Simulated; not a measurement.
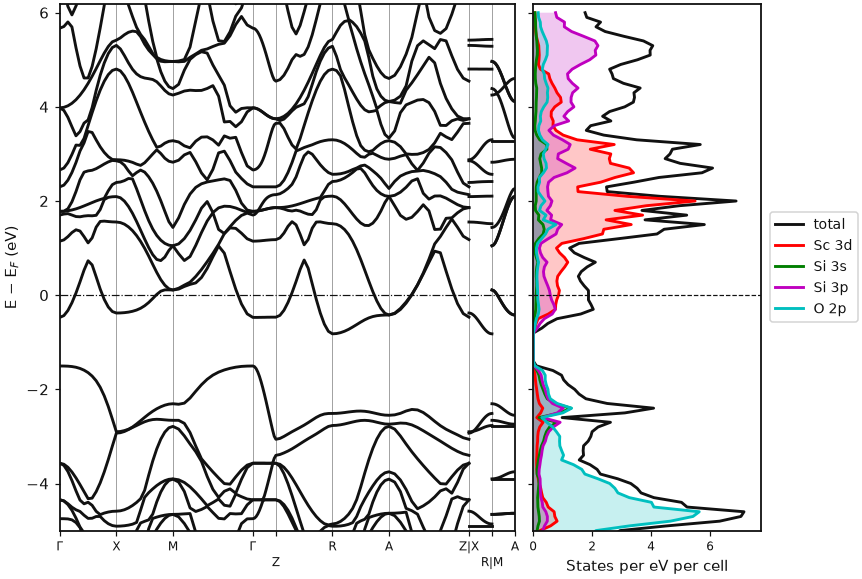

Band structure and density of states. Energies are counted from the Fermi level. The partial curves are projected on Löwdin-orthogonalised atomic shells.

This input was run:

```
crystal:
  lattice:
    - [3.2072999624, 0.0, 0.0]
    - [0.0, 3.2072999624, 0.0]
    - [0.0, 0.0, 7.8871505485]
  atoms:
    - { symbol: Sc, position: [0.0, 0.0, 0.4848023655] }
    - { symbol: Si, position: [0.5, 0.5, 0.8646483497] }
    - { symbol: Si, position: [0.0, 0.0, 0.1325713671] }
    - { symbol: O, position: [0.5, 0.0, 0.021996139] }
    - { symbol: O, position: [0.0, 0.5, 0.021996139] }
    - { symbol: O, position: [0.5, 0.5, 0.4739876397] }
basis:
  ecutwfc: 420
kpoints:
  mp_grid: { grid: [12, 12, 6] }
  band_path:
    path:
      - [[0.0, 0.0, 0.0], [0.0, 0.5, 0.0], [0.5, 0.5, 0.0], [0.0, 0.0, 0.0], [0.0, 0.0, 0.5], [0.0, 0.5, 0.5], [0.5, 0.5, 0.5], [0.0, 0.0, 0.5]]
      - [[0.0, 0.5, 0.0], [0.0, 0.5, 0.5]]
      - [[0.5, 0.5, 0.0], [0.5, 0.5, 0.5]]
    npoints: 14
hamiltonian:
  xc: pbe
scf:
  occupations: { method: gaussian, width: 0.1 }
  n_extra_bands: 15
output:
  forces: true
  stress: true
  eigenvalues: true
  populations: true
  dos: { projected: true, de: 0.02, nscf_kmesh: { grid: [15, 15, 8] } }
  bader: true
  write_density: true
  write_potential: true
  elf: true
  volumetric_format: npy
```

Launched with:
```bash
dft run input.yaml --threads 1 --pin off --max-ram 2560MiB --backend cpu --events-out ev --progress --plain --runs-dir out
```

**Is there a gap at the Fermi level?**

A metal: 2 bands cross the Fermi level along this path.

**Where is the centre of the Sc 3d band?**

Over the range shown, the centre of the Sc 3d weight lies 1.6 eV above the Fermi level, and about 15 % of the shell is filled.

**Which states dominate at the Fermi level?**

By projected weight, the states within 0.3 eV of the Fermi level are Sc 3d (45 %) and Si 3p (35 %).

**On which lines of the path do bands cross the Fermi level?**

Bands cross the Fermi level on Γ–X, X–M, M–Γ, Z–R, R–A, A–Z and M–A, and not on Γ–Z and X–R.

**Which levels at X lie nearest to the Fermi level?**

At X the nearest levels lie 0.38 eV below and 1.55 eV above the Fermi level.

The structure is an invented one, so it need not be a known or stable phase. The electron count is odd and the run has no spin polarisation, so a magnetic state may lie lower.

The PBE single point behind this (6 atoms in its input) needed 2.2 min of wall time on one thread of Intel Xeon Platinum 8259CL (Skylake/Cascade Lake), with a peak memory of 0.65 GiB. The host was shared with other jobs. The program was a development build.
